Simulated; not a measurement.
# Phonon branches of Mg

Mg, cubic, space group Fm3̄m (No. 225), with a = 4.435 Å. The plot shows phonons computed with LDA by density-functional perturbation theory on 4 × 4 × 4 wavevectors (a plane-wave cutoff of 1143 eV and 12 × 12 × 12 k-points).

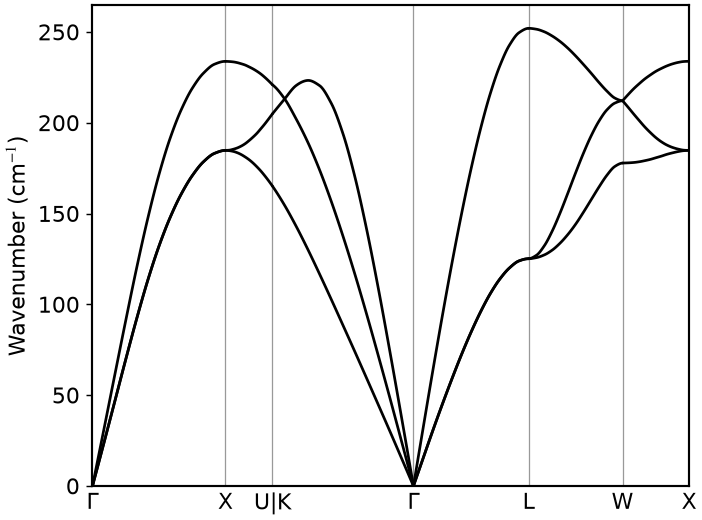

One atom in the primitive cell leaves just the three acoustic branches. On the lines shown the spectrum ends at 252 cm⁻¹, at L. Along Γ–X, for example, the two lowest branches coincide: they are the transverse acoustic pair, which reaches 185 cm⁻¹ at X. The slopes of the acoustic branches next to Γ give speeds of sound towards X of 3.7 km/s for the two transverse waves and 4.8 km/s for the longitudinal one.

Mg normally takes another structure (P6₃/mmc).

The underlying crystal structure is not the ambient form of Mg, or its cell was measured under non-ambient conditions.

The run (DFPT phonons and electron-phonon coupling, LDA, Mg, 1 atom, k-mesh 12×12×12, cutoff 1142.9 eV, q-mesh 4×4×4) took 1.9 min on 4 threads of Arm Neoverse V2, shared host.
